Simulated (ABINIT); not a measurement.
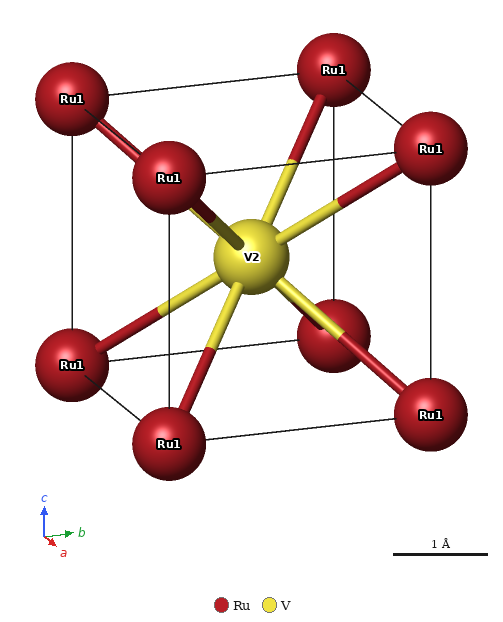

**Figure 1.** The input geometry (ball-and-stick view of the cell of the calculation, seen slightly off an axis; atoms are numbered from 1 in the order of the input). An atom can appear more than once, as a periodic image. Near neighbours in the periodic cell (some may lie outside the picture): Ru has 8 V at 2.57 Å; V has 8 Ru at 2.57 Å.

## VRu: phonon calculation (part 1 of 3)

VRu (Pm-3m, 2 atoms in the cell), computed with Kohn-Sham DFT of a periodic cell, PBEsol, PseudoDojo NC SR PBEsol v0.4.1 standard, spin-polarised (ABINIT 10.8.3).

The structure derives from an entry of the Crystallography Open Database.

The input:
```
ndtset 2

pp_dirpath "./"
pseudos "Ru.upf, V.upf"

acell 2.97125634 2.97125634 2.97125634 Angstrom
rprim
     1.0000000000     0.0000000000     0.0000000000
     0.0000000000     1.0000000000     0.0000000000
     0.0000000000     0.0000000000     1.0000000000
ntypat 2
znucl 44 23
natom 2
typat 1 2
chkprim 0
chksymtnons 0
tolsym 1.0e-6
xred
            0.0            0.0            0.0
            1/2            1/2            1/2

ecut 42.0
ecutsm 0.5

ngkpt 8 8 8
nshiftk 1
shiftk 0.0 0.0 0.0

ixc -116133

nband 24
occopt 6
tsmear 0.00367493

nsppol 2
spinat
     0.0000000000     0.0000000000     1.0000000000
     0.0000000000     0.0000000000     2.0000000000

nstep 80

prteig 0
prtebands 0
prtwf 0
prtden 0
prtpot 0

kptopt1 1
tolvrs1 1.0e-15
prtwf1 1
tolwfr1 1.0e-14
nbdbuf1 4
nline1 6

rfphon2 1
rfatpol2 1 2
rfdir2 1 1 1
getwfk2 1
kptopt2 2
nqpt2 1
qpt2 0.0 0.0 0.0
tolvrs2 1.0e-9
```

File mrgddb.in:
```
merged_DDB
VRu
2
runo_DS1_DDB
runo_DS2_DDB
```

File anaddb.abi:
```
ddb_filepath "merged_DDB"
output_file "anaddb.abo"
outdata_prefix "ana"
asr 1
chneut 0
dipdip 0
dieflag 0
enunit 0
eivec 1
nph1l 1
qph1l 0.0 0.0 0.0 1.0
```

Hardware: 4 threads of Arm Neoverse N1, 98 GiB of memory available, shared host.

Launch command:
```bash
mpirun --bind-to none -np 4 abinit run.abi > log 2>&1
mrgddb < mrgddb.in > mrgddb.log 2>&1
anaddb anaddb.abi > anaddb.log 2>&1
```

The program's output:
```
.Version 10.8.3 of ABINIT
 DATASET    1 : space group Pm -3 m (#221); Bravais cP (primitive cubic)
================================================================================
 Values of the parameters that define the memory need for DATASET  1.
     intxc =       0    ionmov =       0      iscf =       7    lmnmax =       6
     lnmax =       6     mgfft =      36  mpssoang =       3    mqgrid =    3001
     natom =       2  nloc_mem =       1    nspden =       2   nspinor =       1
    nsppol =       2      nsym =      48    n1xccc =    2501    ntypat =       2
    occopt =       6   xclevel =       2
       mpw =        2324          nfft =       46656          nkpt =          35
================================================================================
================================================================================

 DATASET    2 : space group Pm -3 m (#221); Bravais cP (primitive cubic)
================================================================================
 Values of the parameters that define the memory need for DATASET  2 (RF).
     intxc =       0      iscf =       7    lmnmax =       6     lnmax =       6
     mgfft =      36  mpssoang =       3    mqgrid =    3001     natom =       2
  nloc_mem =       1    nspden =       2   nspinor =       1    nsppol =       2
      nsym =      48    n1xccc =    2501    ntypat =       2    occopt =       6
   xclevel =       2
      nfft =       46656          nkpt =         260
================================================================================
================================================================================

--------------------------------------------------------------------------------
------------- Echo of variables that govern the present computation ------------
--------------------------------------------------------------------------------
 -outvars: echo values of preprocessed input variables --------
            acell      5.6148607325E+00  5.6148607325E+00  5.6148607325E+00 Bohr
              amu      1.01070000E+02  5.09415000E+01
          chkprim           0
      chksymtnons           0
             ecut      4.20000000E+01 Hartree
           ecutsm      5.00000000E-01 Hartree
           getwfk1          0
           getwfk2          1
                       outvar_i_n : Printing only first  50 k-points.
              ixc     -116133
           jdtset        1    2
                       outvar_i_n : Printing only first  50 k-points.
           kptopt1          1
           kptopt2          2
         kptrlatt        8    0    0      0    8    0      0    0    8
          kptrlen      4.49188859E+01
            natom           2
            nband1         24
            nband2         24
           nbdbuf1          4
           nbdbuf2          2
           ndtset           2
            ngfft          36      36      36
             nkpt1         35
             nkpt2        260
            nline1          6
            nline2          4
             nqpt1          0
             nqpt2          1
           nspden           2
           nsppol           2
            nstep          80
             nsym          48
           ntypat           2
                       prtocc : prtvol=0, do not print more k-points.
                       1.000000  1.000000  1.000000  1.000000  1.000000  1.000000
                       1.000000  1.000000  1.000000  1.000000  1.000000  1.000000
                       1.000000  1.000000  1.000000  0.000000  0.000000  0.000000
                       0.000000  0.000000  0.000000  0.000000  0.000000  0.000000
                       1.000000  1.000000  1.000000  1.000000  1.000000  1.000000
                       1.000000  1.000000  1.000000  1.000000  1.000000  1.000000
                       1.000000  1.000000  1.000000  0.000000  0.000000  0.000000
                       0.000000  0.000000  0.000000  0.000000  0.000000  0.000000
                       1.000000  1.000000  1.000000  1.000000  1.000000  1.000000
                       1.000000  1.000000  1.000000  1.000000  1.000000  1.000000
                       1.000000  1.000000  1.000000  0.000000  0.000000  0.000000
                       0.000000  0.000000  0.000000  0.000000  0.000000  0.000000
                       1.000000  1.000000  1.000000  1.000000  1.000000  1.000000
                       1.000000  1.000000  1.000000  1.000000  1.000000  1.000000
                       1.000000  1.000000  1.000000  0.000000  0.000000  0.000000
                       0.000000  0.000000  0.000000  0.000000  0.000000  0.000000
                       1.000000  1.000000  1.000000  1.000000  1.000000  1.000000
                       1.000000  1.000000  1.000000  1.000000  1.000000  1.000000
                       1.000000  1.000000  1.000000  0.000000  0.000000  0.000000
                       0.000000  0.000000  0.000000  0.000000  0.000000  0.000000
                       1.000000  1.000000  1.000000  1.000000  1.000000  1.000000
                       1.000000  1.000000  1.000000  1.000000  1.000000  1.000000
                       1.000000  1.000000  1.000000  0.000000  0.000000  0.000000
                       0.000000  0.000000  0.000000  0.000000  0.000000  0.000000
                       1.000000  1.000000  1.000000  1.000000  1.000000  1.000000
                       1.000000  1.000000  1.000000  1.000000  1.000000  1.000000
                       1.000000  1.000000  1.000000  0.000000  0.000000  0.000000
                       0.000000  0.000000  0.000000  0.000000  0.000000  0.000000
                       1.000000  1.000000  1.000000  1.000000  1.000000  1.000000
                       1.000000  1.000000  1.000000  1.000000  1.000000  1.000000
                       1.000000  1.000000  1.000000  0.000000  0.000000  0.000000
                       0.000000  0.000000  0.000000  0.000000  0.000000  0.000000
                       1.000000  1.000000  1.000000  1.000000  1.000000  1.000000
                       1.000000  1.000000  1.000000  1.000000  1.000000  1.000000
                       1.000000  1.000000  1.000000  0.000000  0.000000  0.000000
                       0.000000  0.000000  0.000000  0.000000  0.000000  0.000000
                       1.000000  1.000000  1.000000  1.000000  1.000000  1.000000
                       1.000000  1.000000  1.000000  1.000000  1.000000  1.000000
                       1.000000  1.000000  1.000000  0.000000  0.000000  0.000000
                       0.000000  0.000000  0.000000  0.000000  0.000000  0.000000
                       1.000000  1.000000  1.000000  1.000000  1.000000  1.000000
                       1.000000  1.000000  1.000000  1.000000  1.000000  1.000000
                       1.000000  1.000000  1.000000  0.000000  0.000000  0.000000
                       0.000000  0.000000  0.000000  0.000000  0.000000  0.000000
                       1.000000  1.000000  1.000000  1.000000  1.000000  1.000000
                       1.000000  1.000000  1.000000  1.000000  1.000000  1.000000
                       1.000000  1.000000  1.000000  0.000000  0.000000  0.000000
                       0.000000  0.000000  0.000000  0.000000  0.000000  0.000000
                       1.000000  1.000000  1.000000  1.000000  1.000000  1.000000
                       1.000000  1.000000  1.000000  1.000000  1.000000  1.000000
                       1.000000  1.000000  1.000000  0.000000  0.000000  0.000000
                       0.000000  0.000000  0.000000  0.000000  0.000000  0.000000
                       1.000000  1.000000  1.000000  1.000000  1.000000  1.000000
                       1.000000  1.000000  1.000000  1.000000  1.000000  1.000000
                       1.000000  1.000000  1.000000  0.000000  0.000000  0.000000
                       0.000000  0.000000  0.000000  0.000000  0.000000  0.000000
                       1.000000  1.000000  1.000000  1.000000  1.000000  1.000000
                       1.000000  1.000000  1.000000  1.000000  1.000000  1.000000
                       1.000000  1.000000  1.000000  0.000000  0.000000  0.000000
                       0.000000  0.000000  0.000000  0.000000  0.000000  0.000000
                       1.000000  1.000000  1.000000  1.000000  1.000000  1.000000
                       1.000000  1.000000  1.000000  1.000000  1.000000  1.000000
                       1.000000  1.000000  1.000000  0.000000  0.000000  0.000000
                       0.000000  0.000000  0.000000  0.000000  0.000000  0.000000
                       1.000000  1.000000  1.000000  1.000000  1.000000  1.000000
                       1.000000  1.000000  1.000000  1.000000  1.000000  1.000000
                       1.000000  1.000000  1.000000  0.000000  0.000000  0.000000
                       0.000000  0.000000  0.000000  0.000000  0.000000  0.000000
                       1.000000  1.000000  1.000000  1.000000  1.000000  1.000000
                       1.000000  1.000000  1.000000  1.000000  1.000000  1.000000
                       1.000000  1.000000  1.000000  0.000000  0.000000  0.000000
                       0.000000  0.000000  0.000000  0.000000  0.000000  0.000000
                       1.000000  1.000000  1.000000  1.000000  1.000000  1.000000
                       1.000000  1.000000  1.000000  1.000000  1.000000  1.000000
                       1.000000  1.000000  1.000000  0.000000  0.000000  0.000000
                       0.000000  0.000000  0.000000  0.000000  0.000000  0.000000
                       1.000000  1.000000  1.000000  1.000000  1.000000  1.000000
                       1.000000  1.000000  1.000000  1.000000  1.000000  1.000000
                       1.000000  1.000000  1.000000  0.000000  0.000000  0.000000
                       0.000000  0.000000  0.000000  0.000000  0.000000  0.000000
                       1.000000  1.000000  1.000000  1.000000  1.000000  1.000000
                       1.000000  1.000000  1.000000  1.000000  1.000000  1.000000
                       1.000000  1.000000  1.000000  0.000000  0.000000  0.000000
                       0.000000  0.000000  0.000000  0.000000  0.000000  0.000000
                       1.000000  1.000000  1.000000  1.000000  1.000000  1.000000
                       1.000000  1.000000  1.000000  1.000000  1.000000  1.000000
                       1.000000  1.000000  1.000000  0.000000  0.000000  0.000000
                       0.000000  0.000000  0.000000  0.000000  0.000000  0.000000
                       1.000000  1.000000  1.000000  1.000000  1.000000  1.000000
                       1.000000  1.000000  1.000000  1.000000  1.000000  1.000000
                       1.000000  1.000000  1.000000  0.000000  0.000000  0.000000
                       0.000000  0.000000  0.000000  0.000000  0.000000  0.000000
                       1.000000  1.000000  1.000000  1.000000  1.000000  1.000000
                       1.000000  1.000000  1.000000  1.000000  1.000000  1.000000
                       1.000000  1.000000  1.000000  0.000000  0.000000  0.000000
                       0.000000  0.000000  0.000000  0.000000  0.000000  0.000000
                       1.000000  1.000000  1.000000  1.000000  1.000000  1.000000
                       1.000000  1.000000  1.000000  1.000000  1.000000  1.000000
                       1.000000  1.000000  1.000000  0.000000  0.000000  0.000000
                       0.000000  0.000000  0.000000  0.000000  0.000000  0.000000
                       1.000000  1.000000  1.000000  1.000000  1.000000  1.000000
                       1.000000  1.000000  1.000000  1.000000  1.000000  1.000000
                       1.000000  1.000000  1.000000  0.000000  0.000000  0.000000
                       0.000000  0.000000  0.000000  0.000000  0.000000  0.000000
                       1.000000  1.000000  1.000000  1.000000  1.000000  1.000000
                       1.000000  1.000000  1.000000  1.000000  1.000000  1.000000
                       1.000000  1.000000  1.000000  0.000000  0.000000  0.000000
                       0.000000  0.000000  0.000000  0.000000  0.000000  0.000000
                       1.000000  1.000000  1.000000  1.000000  1.000000  1.000000
                       1.000000  1.000000  1.000000  1.000000  1.000000  1.000000
                       1.000000  1.000000  1.000000  0.000000  0.000000  0.000000
                       0.000000  0.000000  0.000000  0.000000  0.000000  0.000000
                       1.000000  1.000000  1.000000  1.000000  1.000000  1.000000
                       1.000000  1.000000  1.000000  1.000000  1.000000  1.000000
                       1.000000  1.000000  1.000000  0.000000  0.000000  0.000000
                       0.000000  0.000000  0.000000  0.000000  0.000000  0.000000
                       1.000000  1.000000  1.000000  1.000000  1.000000  1.000000
                       1.000000  1.000000  1.000000  1.000000  1.000000  1.000000
                       1.000000  1.000000  1.000000  0.000000  0.000000  0.000000
                       0.000000  0.000000  0.000000  0.000000  0.000000  0.000000
                       1.000000  1.000000  1.000000  1.000000  1.000000  1.000000
                       1.000000  1.000000  1.000000  1.000000  1.000000  1.000000
                       1.000000  1.000000  1.000000  0.000000  0.000000  0.000000
                       0.000000  0.000000  0.000000  0.000000  0.000000  0.000000
                       1.000000  1.000000  1.000000  1.000000  1.000000  1.000000
                       1.000000  1.000000  1.000000  1.000000  1.000000  1.000000
                       1.000000  1.000000  1.000000  0.000000  0.000000  0.000000
                       0.000000  0.000000  0.000000  0.000000  0.000000  0.000000
                       1.000000  1.000000  1.000000  1.000000  1.000000  1.000000
                       1.000000  1.000000  1.000000  1.000000  1.000000  1.000000
                       1.000000  1.000000  1.000000  0.000000  0.000000  0.000000
                       0.000000  0.000000  0.000000  0.000000  0.000000  0.000000
                       1.000000  1.000000  1.000000  1.000000  1.000000  1.000000
                       1.000000  1.000000  1.000000  1.000000  1.000000  1.000000
                       1.000000  1.000000  1.000000  0.000000  0.000000  0.000000
                       0.000000  0.000000  0.000000  0.000000  0.000000  0.000000
                       1.000000  1.000000  1.000000  1.000000  1.000000  1.000000
                       1.000000  1.000000  1.000000  1.000000  1.000000  1.000000
                       1.000000  1.000000  1.000000  0.000000  0.000000  0.000000
                       0.000000  0.000000  0.000000  0.000000  0.000000  0.000000
                       1.000000  1.000000  1.000000  1.000000  1.000000  1.000000
                       1.000000  1.000000  1.000000  1.000000  1.000000  1.000000
                       1.000000  1.000000  1.000000  0.000000  0.000000  0.000000
                       0.000000  0.000000  0.000000  0.000000  0.000000  0.000000
                       1.000000  1.000000  1.000000  1.000000  1.000000  1.000000
                       1.000000  1.000000  1.000000  1.000000  1.000000  1.000000
```

Run time: the PBEsol phonon run behind this took 7.7 min (wall time) on 4 MPI ranks of Arm Neoverse N1. The machine was shared with other jobs, which can slow a run.
